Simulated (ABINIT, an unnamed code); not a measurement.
## Re (Rhenium): heat capacity C_V against temperature, fitted and tested on a withheld row

System: Re (Rhenium), 2 Re in the cell, space group P6_3/mmc. Cell as run: a = 2.735, b = 2.735, c = 4.419 Å, angles 90.0, 90.0, 120.0°, 2 atoms.

Method: DFT LDA, scalar-relativistic, plane waves, PseudoDojo norm-conserving pseudopotentials (ABINIT 10.8.3). Settings shared by all rows: cutoff 30 Ha, 12×12×6 k-mesh, nonlocal form Legendre, Gaussian occupations, smearing width 0.01 Ha, 3×3×2 q-mesh, DOS mesh 19×19×10. The base run prints -0.57 GPa, mostly the error of a finite basis; the relaxation, with a smoothed and higher cutoff, had brought the cell to rest. These are harmonic frequencies at zero temperature: anharmonic shifts and linewidths and thermal expansion are left out. Spin-orbit coupling is left out, which can matter for the heavy elements here. Electron-phonon sums were run after this but are left out, since no second program bore their λ out within 30 %; a λ that a log prints is not taken as a result. The q mesh stands for a supercell only 8.2 Å across, so branches between the solved wavevectors are rough. The cutoff lies under the value recommended for these files.

Harmonic thermodynamic functions per atom, summed over the density of states scaled to three modes an atom; melting is ignored.

Results; the value marked ? is withheld:

```
temperature (K)  heat capacity C_V (J/mol-atom/K)
              0                              0.00
             50                              8.17
            100                             17.84
            200                             22.82
            300                                 ?
            400                             24.38
            500                             24.58
            600                             24.69
            700                             24.76
            800                             24.80
            900                             24.83
           1000                             24.85
```

Q: Fit the rows given and predict the heat capacity C_V at temperature = 300 K.

**Law.** At high temperature the harmonic heat capacity approaches 3R as C_V = 3R (1 − Θ²/20T² + b/T⁴), a parabola in 1/T², with Θ the second-moment Debye temperature. Only rows above 0.85 × 3R are used. In symbols, C_V = c0 + c1 w + c2 w², w = 10⁴/T², with heat capacity C_V in J/mol-atom/K.

**Fit.** Least squares on 8 rows gives c0 = 24.943, c1 = -9.1739 and c2 = 2.7272.

```
temperature (K)         w  computed     fit  computed − fit
            200      0.25     22.82  22.820           0.000
            400    0.0625     24.38  24.380           0.000
            500      0.04     24.58  24.580           0.000
            600  0.027778     24.69  24.690           0.000
            700  0.020408     24.76  24.757           0.003
            800  0.015625     24.80  24.800           0.000
            900  0.012346     24.83  24.830           0.000
           1000      0.01     24.85  24.852          -0.002
```

The intercept, 24.94, stands against 3R = 24.94 J/(mol K). From the linear term, Θ = √(−20 × 10⁴ c1 / c0) = 271 K.

**Prediction.** At temperature = 300 K, w = 0.11111, so the law predicts 23.957 J/mol-atom/K. The computed value is 23.96 J/mol-atom/K, within one unit of its last digit of the prediction. The row lies between fitted rows, so this is an interpolation. The miss is of the size of the rounding of the printed values.

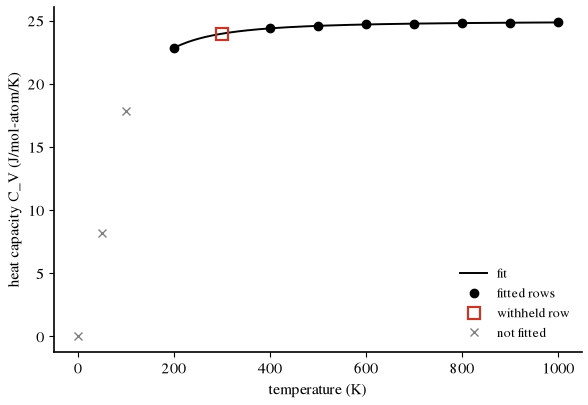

The rows, the fitted law and the withheld row.

Wall times in the study that this comes from, which may hold more runs than are used here (ABINIT, LDA, Re, 2 atoms, k-mesh 12×12×6, cutoff 30 Ha), on shared hosts:

| run | q-mesh | hardware | wall time |
| --- | --- | --- | --- |
| single point | – | 16 MPI ranks of Arm Neoverse V1 | 9.1 s |
| phonons by linear response | 3×3×2 | 16 MPI ranks of Arm Neoverse V1 | 14 min |
| phonon density of states | 3×3×2 | 1 thread of Arm Neoverse V1 | 0.63 s |

Each time is that of one step. Some steps read the files of earlier runs, which need not all be listed here.

[Host names and launcher messages were left out of these logs when they were recorded.]

[Logs are printed without paths, hosts, clocks, repeated set-up lines and the standing remarks that a program may print on its own settings, such as how far it seeks lower states.]

[Hosts, paths, dates, database ids (printed as entryN), source tags and the programs' standing remarks are cut or masked in the printed files.]
